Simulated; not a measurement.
Run report: CH8MgOSi, geometry relaxation

- system: CH8MgOSi
- method: RKS PBE0-D4/def2-SVP

The input holds or restrains some coordinates. Forces given for the steps count only the free coordinates. Figures and captions count atoms from 1; the log counts them from 0 in places.

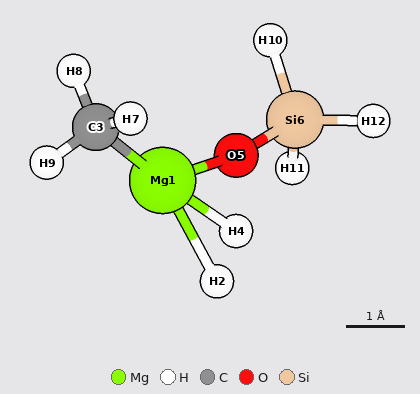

*The input geometry (ball-and-stick view, seen at a tilt; atoms are numbered from 1 in the order of the input). Sticks mark near contacts.*

Bond lengths as drawn: C–H 1.09 Å, C–Mg 2.09 Å, H–Mg 1.87 to 2.07 Å, H–Si 1.47 Å, Mg–O 1.89 Å and O–Si 1.60 Å.

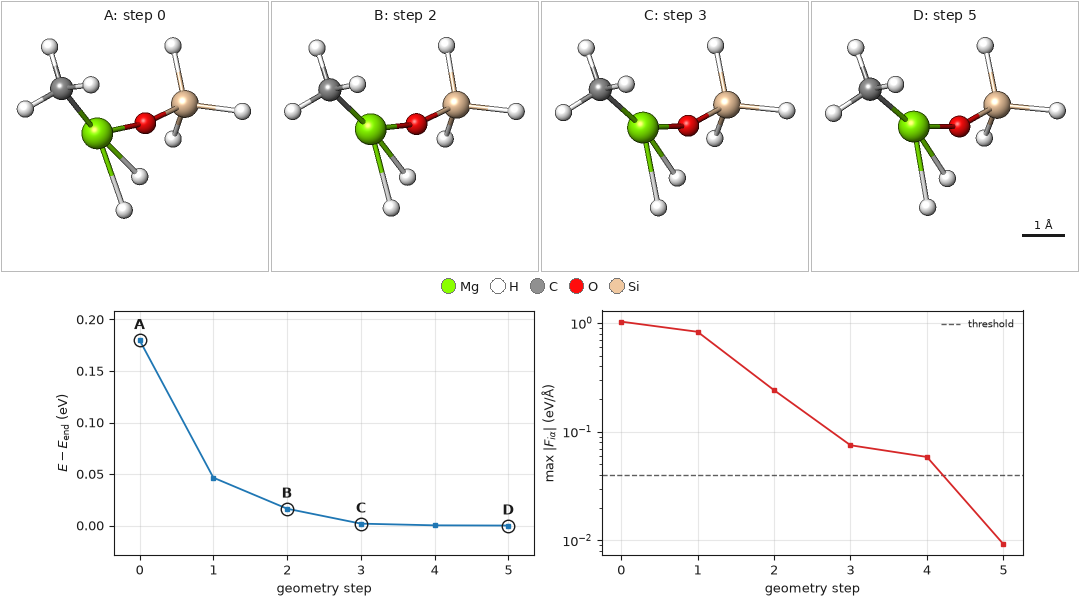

*Frames of the restrained relaxation (ball-and-stick view, seen at a tilt) above the curves, on which the letters mark them (the first geometry is step 0 here and step 1 in the log).*

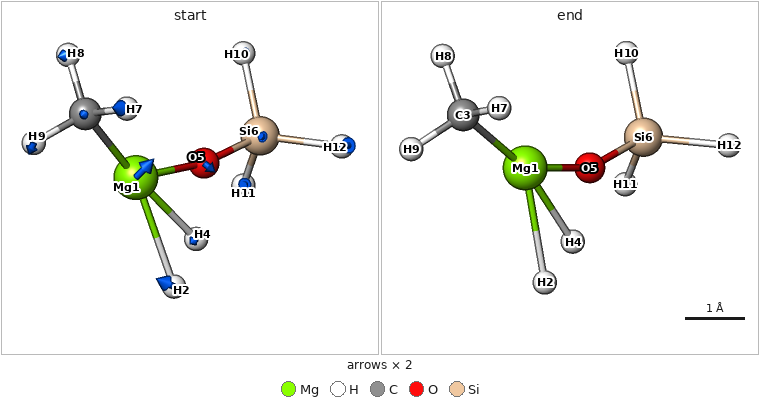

*Before (left) and after (right) the restrained relaxation, at one scale (ball-and-stick view, seen at a tilt). The blue arrows give the displacements, magnified 2 times.*

The largest moves after the best rigid fit, 0.24 Å, are those of Mg1 and H12. Largest moves by element: Mg 0.24 Å, H 0.24 Å, O 0.13 Å, Si 0.10 Å, C 0.08 Å. Among the contacts that change: O5–Si6 1.605 → 1.663 Å, Mg1–H4 1.875 → 1.918 Å, Si6–H10 1.470 → 1.496 Å, Si6–H11 1.473 → 1.495 Å. Among the angles that change: C3–Mg1–O5 139.9° → 154.1°, H2–Mg1–C3 145.5° → 134.5°, Mg1–O5–Si6 170.6° → 161.7°. Over 5 geometry steps the energy falls by 0.180 eV. The largest force component goes from 1 to 0.0092 eV/Å. (Atoms are counted from 1 in the order of the input.)

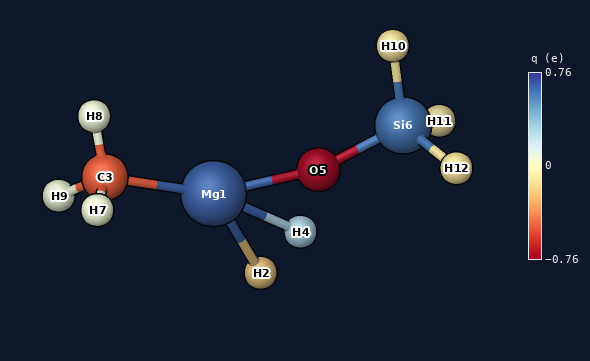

*Mulliken charges, as the colour of each atom (ball-and-stick view, seen at a tilt; atoms are numbered from 1 in the order of the input).*

By element: Mg +0.64, H −0.19 to +0.27, C −0.49, O −0.72 and Si +0.60 e.

The input and output of the run follow.

**Input file**
```yaml
crystal:
  periodic: [false, false, false]
  atoms:
    - {symbol: Mg, position_ang: [0.364200, -0.985500, 0.046000]}
    - {symbol: H, position_ang: [0.621000, -0.996500, -2.007800]}
    - {symbol: C, position_ang: [1.013500, -1.775800, 1.865100]}
    - {symbol: H, position_ang: [0.114000, -0.163200, -1.620200]}
    - {symbol: O, position_ang: [-0.425100, 0.582500, -0.648700]}
    - {symbol: Si, position_ang: [-1.135300, 1.981300, -0.986600]}
    - {symbol: H, position_ang: [2.010500, -1.398900, 2.090600]}
    - {symbol: H, position_ang: [0.374100, -1.519500, 2.706900]}
    - {symbol: H, position_ang: [1.081100, -2.860200, 1.825100]}
    - {symbol: H, position_ang: [-1.885800, 2.410000, 0.202300]}
    - {symbol: H, position_ang: [-2.037400, 1.765200, -2.130800]}
    - {symbol: H, position_ang: [-0.094800, 2.960600, -1.341800]}
basis:
  gaussian: {orbitals: def2-SVP}
hamiltonian: {xc: pbe0, dispersion: d4}
relax: {f_tol: 0.04, max_steps: 150, escape_saddle: false, constraints: [{distance: [0, 4]}, {distance: [1, 3]}, {distance: [0, 1]}, {distance: [3, 4]}]}
```

Run as:
```bash
dft run in.yaml --threads 4 --pin off --events-out ev --progress --plain --max-ram 9574MiB
```

**Log**
```
Functional definition: PBE0
  name "PBE0"
  cite "Adamo & Barone, J. Chem. Phys. 110, 6158 (1999) doi:10.1063/1.478522"
  cite "Perdew, Burke & Ernzerhof, Phys. Rev. Lett. 77, 3865 (1996) doi:10.1103/PhysRevLett.77.3865"
  parent pbe
  parameter a = 0.25
  parameter kappa = 0.804
  parameter beta = 0.06672455060314922
  exchange = (1 - a)*pbe_x(kappa = kappa, mu = beta*pi^2/3) + a*exact_x
  correlation = pbe_c(beta = beta)
1061 factors; integrals over basis functions are off by at most 4.0e-4 eV
mean field evaluation 1: about -16510.1356 eV, gradient 6.7e1 eV
mean field evaluation 2: about -16492.4470 eV, gradient 1.1e2 eV
mean field evaluation 4: about -16519.8900 eV, gradient 7.1e0 eV
mean field evaluation 8: about -16520.0495 eV, gradient 9.5e-2 eV
mean field evaluation 16: about -16520.0495 eV, gradient 1.8e-5 eV
mean field -16520.04953372 eV, -607.1006226724 hartree, gradient 1.8e-5 eV, S^2 0.000000; 0 other end points of the search recorded, 0 dependent functions left out
the calculation of the forces begins
reference -16520.04957309 eV, -607.1006241194 hartree; 24, 24 occupied and 80, 80 virtual orbitals, 1061 factors
relax step   1: F+E_penalty+E_count = -16520.21828280 eV  Δ(F+E_penalty+E_count) = +0.000e0 eV  max|allowed force component| = 1.030e0 eV/Å  Δτ_max = 0.0000 Å  (25 SCF iters, accepted)
  distance Mg 0 - O 4 held at 1.887916 Å   reaction = +7.3685e-1 eV/Å
  distance H 1 - H 3 held at 1.049605 Å   reaction = +1.6147e0 eV/Å
  distance Mg 0 - H 1 held at 2.069822 Å   reaction = -2.9504e-1 eV/Å
  distance H 3 - O 4 held at 1.338099 Å   reaction = +4.6101e-1 eV/Å
these checks for a lower state are left out or cut short: starts, cluster_reference, orbital_swaps, neighbouring_geometries, increment
1061 factors; integrals over basis functions are off by at most 4.2e-4 eV
mean field -16520.18481297 eV, -607.1055940934 hartree, gradient 1.7e-5 eV, S^2 0.000000; 0 other end points of the search recorded, 0 dependent functions left out
the calculation of the forces begins
reference -16520.18485231 eV, -607.1055955388 hartree; 24, 24 occupied and 80, 80 virtual orbitals, 1061 factors
relax step   2: F+E_penalty+E_count = -16520.35171368 eV  Δ(F+E_penalty+E_count) = -1.334e-1 eV  max|allowed force component| = 8.302e-1 eV/Å  Δτ_max = 0.1002 Å  (30 SCF iters, accepted)
  distance Mg 0 - O 4 held at 1.887916 Å   reaction = +4.7973e-2 eV/Å
  distance H 1 - H 3 held at 1.049605 Å   reaction = +1.4819e0 eV/Å
  distance Mg 0 - H 1 held at 2.069822 Å   reaction = -1.0793e-1 eV/Å
  distance H 3 - O 4 held at 1.338099 Å   reaction = +1.0835e-1 eV/Å
these checks for a lower state are left out or cut short: starts, cluster_reference, orbital_swaps, neighbouring_geometries, increment
1061 factors; integrals over basis functions are off by at most 4.3e-4 eV
mean field -16520.21618475 eV, -607.1067469848 hartree, gradient 1.7e-5 eV, S^2 0.000000; 0 other end points of the search recorded, 0 dependent functions left out
the calculation of the forces begins
reference -16520.21622400 eV, -607.1067484272 hartree; 24, 24 occupied and 80, 80 virtual orbitals, 1061 factors
relax step   3: F+E_penalty+E_count = -16520.38184529 eV  Δ(F+E_penalty+E_count) = -3.013e-2 eV  max|allowed force component| = 2.411e-1 eV/Å  Δτ_max = 0.0754 Å  (30 SCF iters, accepted)
  distance Mg 0 - O 4 held at 1.887916 Å   reaction = -3.6273e-1 eV/Å
  distance H 1 - H 3 held at 1.049605 Å   reaction = +1.3572e0 eV/Å
  distance Mg 0 - H 1 held at 2.069822 Å   reaction = +1.0851e-2 eV/Å
  distance H 3 - O 4 held at 1.338099 Å   reaction = -1.3937e-1 eV/Å
these checks for a lower state are left out or cut short: starts, cluster_reference, orbital_swaps, neighbouring_geometries, increment
1061 factors; integrals over basis functions are off by at most 4.2e-4 eV
mean field evaluation 32: about -16520.1995 eV, gradient 3.7e-2 eV
mean field -16520.23122113 eV, -607.1072995614 hartree, gradient 1.8e-5 eV, S^2 0.000000; 0 other end points of the search recorded, 0 dependent functions left out
the calculation of the forces begins
reference -16520.23126012 eV, -607.1073009944 hartree; 24, 24 occupied and 80, 80 virtual orbitals, 1061 factors
relax step   4: F+E_penalty+E_count = -16520.39633863 eV  Δ(F+E_penalty+E_count) = -1.449e-2 eV  max|allowed force component| = 7.505e-2 eV/Å  Δτ_max = 0.0732 Å  (30 SCF iters, accepted)
  distance Mg 0 - O 4 held at 1.887916 Å   reaction = -3.4978e-1 eV/Å
  distance H 1 - H 3 held at 1.049605 Å   reaction = +1.3310e0 eV/Å
  distance Mg 0 - H 1 held at 2.069822 Å   reaction = +4.9758e-2 eV/Å
  distance H 3 - O 4 held at 1.338099 Å   reaction = -2.5547e-1 eV/Å
these checks for a lower state are left out or cut short: starts, cluster_reference, orbital_swaps, neighbouring_geometries, increment
1061 factors; integrals over basis functions are off by at most 4.2e-4 eV
mean field -16520.23300777 eV, -607.1073652193 hartree, gradient 1.9e-5 eV, S^2 0.000000; 0 other end points of the search recorded, 0 dependent functions left out
the calculation of the forces begins
reference -16520.23304670 eV, -607.1073666501 hartree; 24, 24 occupied and 80, 80 virtual orbitals, 1061 factors
relax step   5: F+E_penalty+E_count = -16520.39797772 eV  Δ(F+E_penalty+E_count) = -1.639e-3 eV  max|allowed force component| = 5.858e-2 eV/Å  Δτ_max = 0.0322 Å  (29 SCF iters, accepted)
  distance Mg 0 - O 4 held at 1.887916 Å   reaction = -3.5455e-1 eV/Å
  distance H 1 - H 3 held at 1.049605 Å   reaction = +1.3358e0 eV/Å
  distance Mg 0 - H 1 held at 2.069822 Å   reaction = +5.2495e-2 eV/Å
  distance H 3 - O 4 held at 1.338099 Å   reaction = -2.7683e-1 eV/Å
these checks for a lower state are left out or cut short: starts, cluster_reference, orbital_swaps, neighbouring_geometries, increment
1061 factors; integrals over basis functions are off by at most 4.1e-4 eV
mean field -16520.23322636 eV, -607.1073732523 hartree, gradient 1.9e-5 eV, S^2 0.000000; 0 other end points of the search recorded, 0 dependent functions left out
the calculation of the forces begins
reference -16520.23326529 eV, -607.1073746830 hartree; 24, 24 occupied and 80, 80 virtual orbitals, 1061 factors
relax step   6: F+E_penalty+E_count = -16520.39819500 eV  Δ(F+E_penalty+E_count) = -2.173e-4 eV  max|allowed force component| = 9.245e-3 eV/Å  Δτ_max = 0.0156 Å  (30 SCF iters, accepted)
  distance Mg 0 - O 4 held at 1.887916 Å   reaction = -3.3810e-1 eV/Å
  distance H 1 - H 3 held at 1.049605 Å   reaction = +1.3489e0 eV/Å
  distance Mg 0 - H 1 held at 2.069822 Å   reaction = +4.5004e-2 eV/Å
  distance H 3 - O 4 held at 1.338099 Å   reaction = -2.6967e-1 eV/Å
1061 factors; integrals over basis functions are off by at most 4.1e-4 eV
mean field evaluation 64: about -16520.2332 eV, gradient 2.3e-3 eV
mean field -16520.23322636 eV, -607.1073732523 hartree, gradient 1.9e-5 eV, S^2 0.000000; 1 other end points of the search recorded, 0 dependent functions left out
the calculation of the forces begins
reference -16520.23326529 eV, -607.1073746830 hartree; 24, 24 occupied and 80, 80 virtual orbitals, 1061 factors
Total energy: -16520.39823393 eV, -607.1134371687 hartree
Atom 0 at     0.454396    -0.804952     0.178250 Å, force     0.150632    -0.258975     0.116869 eV/Å
Atom 1 at     0.630342    -1.140491    -1.856601 Å, force    -0.642190     1.157687     0.335988 eV/Å
Atom 2 at     1.057219    -1.834821     1.885451 Å, force    -0.000602     0.000894     0.004163 eV/Å
Atom 3 at     0.133808    -0.244607    -1.627436 Å, force     0.739489    -1.328450    -0.470276 eV/Å
Atom 4 at    -0.352543     0.632635    -0.741761 Å, force    -0.251772     0.433465     0.009971 eV/Å
Atom 5 at    -1.171022     2.046578    -1.054922 Å, force     0.009187     0.001005     0.003945 eV/Å
Atom 6 at     2.079292    -1.555458     2.195231 Å, force    -0.002236    -0.000190    -0.000840 eV/Å
Atom 7 at     0.395244    -1.629095     2.744248 Å, force     0.001287    -0.000540     0.000015 eV/Å
Atom 8 at     1.057938    -2.927245     1.731057 Å, force    -0.000742    -0.001939     0.000264 eV/Å
Atom 9 at    -1.922774     2.481753     0.162675 Å, force    -0.000448    -0.001902     0.001257 eV/Å
Atom 10 at    -2.140991     1.841468    -2.173718 Å, force    -0.000317    -0.001615     0.000938 eV/Å
Atom 11 at    -0.220910     3.134234    -1.442374 Å, force    -0.002288     0.000559    -0.002293 eV/Å
Dipole moment:    -0.048566     0.069580    -0.011743 e Å
```

**Trajectory as extended XYZ (Å, eV, eV/Å), 6 frames, from step=1 to step=6**
```
12
Properties=species:S:1:pos:R:3:forces:R:3 step=1 energy=-16520.21828
Mg    0.3642   -0.9855    0.0460    0.1996  -0.0441   0.4192
H     0.6210   -0.9965   -2.0078   -0.6316   0.9395   0.6454
C     1.0135   -1.7758    1.8651   -0.1438   0.0169  -0.6216
H     0.1140   -0.1632   -1.6202    0.6362  -1.0213  -0.7519
O    -0.4251    0.5825   -0.6487    0.8090  -1.6882   0.2295
Si   -1.1353    1.9813   -0.9866   -0.5261   1.0299  -0.2389
H     2.0105   -1.3989    2.0906    0.4689   0.1582   0.1066
H     0.3741   -1.5195    2.7069   -0.3683   0.1691   0.3258
H     1.0811   -2.8602    1.8251    0.0791  -0.5622   0.0709
H    -1.8858    2.4100    0.2023   -0.3181   0.3433   0.2907
H    -2.0374    1.7652   -2.1308   -0.3677   0.1663  -0.3497
H    -0.0948    2.9606   -1.3418    0.1628   0.4927  -0.1261
12
Properties=species:S:1:pos:R:3:forces:R:3 step=2 energy=-16520.35171
Mg    0.4042   -0.9427    0.0953    0.1960  -0.2199   0.2368
H     0.6021   -1.0442   -1.9626   -0.5488   1.0598   0.5018
C     1.0477   -1.8331    1.8724   -0.0402   0.0094  -0.2398
H     0.1207   -0.1745   -1.6257    0.6183  -1.2869  -0.5721
O    -0.4095    0.5845   -0.6596    0.2233  -0.4303   0.0287
Si   -1.1469    1.9970   -1.0152   -0.3997   0.8302  -0.1052
H     2.0440   -1.4468    2.1373    0.0894   0.0306   0.0675
H     0.3625   -1.5597    2.6882   -0.0556   0.0205   0.1167
H     1.1216   -2.9297    1.8545   -0.0115  -0.0917  -0.0198
H    -1.9212    2.4836    0.1613   -0.0668   0.0364   0.0752
H    -2.0819    1.8262   -2.1654   -0.0484  -0.0193  -0.0592
H    -0.1433    3.0393   -1.3803    0.0438   0.0614  -0.0306
12
Properties=species:S:1:pos:R:3:forces:R:3 step=3 energy=-16520.38184
Mg    0.4287   -0.8918    0.1382    0.2098  -0.2228   0.1684
H     0.6363   -1.0576   -1.9145   -0.7376   0.9908   0.4226
C     1.0650   -1.8520    1.8788    0.0180   0.0088   0.0106
H     0.0900   -0.2118   -1.6184    0.8683  -1.1783  -0.4884
O    -0.4023    0.5969   -0.6727   -0.2726   0.3271  -0.1173
Si   -1.1630    2.0257   -1.0383   -0.1065   0.2411   0.0145
H     2.0744   -1.5059    2.1730   -0.0806  -0.0435  -0.0192
H     0.3850   -1.5974    2.7129    0.0478  -0.0438  -0.0238
H     1.1068   -2.9537    1.8112   -0.0124   0.0768  -0.0097
H    -1.9452    2.5230    0.1389    0.0419  -0.0473  -0.0223
H    -2.1073    1.8444   -2.1874    0.0444  -0.0460   0.0403
H    -0.1684    3.0802   -1.4214   -0.0205  -0.0628   0.0243
12
Properties=species:S:1:pos:R:3:forces:R:3 step=4 energy=-16520.39634
Mg    0.4511   -0.8320    0.1620    0.1461  -0.2438   0.1286
H     0.6248   -1.1213   -1.8801   -0.6466   1.1272   0.3952
C     1.0607   -1.8362    1.8795    0.0029  -0.0751   0.0314
H     0.1208   -0.2374   -1.6225    0.7275  -1.2720  -0.5296
O    -0.3743    0.6184   -0.7208   -0.2578   0.4388  -0.0191
Si   -1.1703    2.0435   -1.0476    0.0374  -0.0607  -0.0119
H     2.0760   -1.5374    2.1915    0.0256   0.0173  -0.0014
H     0.3924   -1.6180    2.7301   -0.0129   0.0082   0.0083
H     1.0785   -2.9339    1.7602   -0.0119   0.0378  -0.0254
H    -1.9369    2.4955    0.1516   -0.0093   0.0017   0.0411
H    -2.1257    1.8458   -2.1795   -0.0028   0.0020  -0.0109
H    -0.1970    3.1131   -1.4243    0.0018   0.0186  -0.0065
12
Properties=species:S:1:pos:R:3:forces:R:3 step=5 energy=-16520.39798
Mg    0.4551   -0.8073    0.1779    0.1410  -0.2502   0.1062
H     0.6256   -1.1392   -1.8580   -0.6430   1.1482   0.3376
C     1.0610   -1.8333    1.8848   -0.0004  -0.0475   0.0203
H     0.1246   -0.2464   -1.6264    0.7400  -1.3182  -0.4625
O    -0.3651    0.6257   -0.7375   -0.2680   0.4762  -0.0072
Si   -1.1722    2.0474   -1.0548    0.0402  -0.0586   0.0118
H     2.0815   -1.5517    2.1972    0.0022   0.0030  -0.0040
H     0.3975   -1.6303    2.7435    0.0025   0.0004  -0.0080
H     1.0655   -2.9271    1.7315   -0.0013   0.0357   0.0028
H    -1.9306    2.4848    0.1570   -0.0085   0.0012   0.0073
H    -2.1317    1.8490   -2.1834   -0.0070   0.0017   0.0000
H    -0.2112    3.1285   -1.4316    0.0024   0.0081  -0.0043
12
Properties=species:S:1:pos:R:3:forces:R:3 step=6 energy=-16520.39820
Mg    0.4544   -0.8050    0.1782    0.1506  -0.2590   0.1169
H     0.6303   -1.1405   -1.8566   -0.6422   1.1577   0.3360
C     1.0572   -1.8348    1.8855   -0.0006   0.0009   0.0042
H     0.1338   -0.2446   -1.6274    0.7395  -1.3284  -0.4703
O    -0.3525    0.6326   -0.7418   -0.2518   0.4335   0.0100
Si   -1.1710    2.0466   -1.0549    0.0092   0.0010   0.0039
H     2.0793   -1.5555    2.1952   -0.0022  -0.0002  -0.0008
H     0.3952   -1.6291    2.7442    0.0013  -0.0005   0.0000
H     1.0579   -2.9272    1.7311   -0.0007  -0.0019   0.0003
H    -1.9228    2.4818    0.1627   -0.0004  -0.0019   0.0013
H    -2.1410    1.8415   -2.1737   -0.0003  -0.0016   0.0009
H    -0.2209    3.1342   -1.4424   -0.0023   0.0006  -0.0023
```

**Results in brief**

- outcome: converged under the restraints of the input
- total energy: −16520.3982 eV
- mean-field energy: −16520.2333 eV
- dispersion energy: −0.1650 eV
- SCF solution under orbital rotations: stable
- largest force (length of the vector) at the end, held atoms and coordinates included: 1.591 eV/Å
- dipole moment: 0.41 D
- hardware: 4 threads of Arm Neoverse V1, 23 GiB of memory available, shared host
- wall time: 12 s (CPU time 41 s)
- peak memory: 0.22 GiB
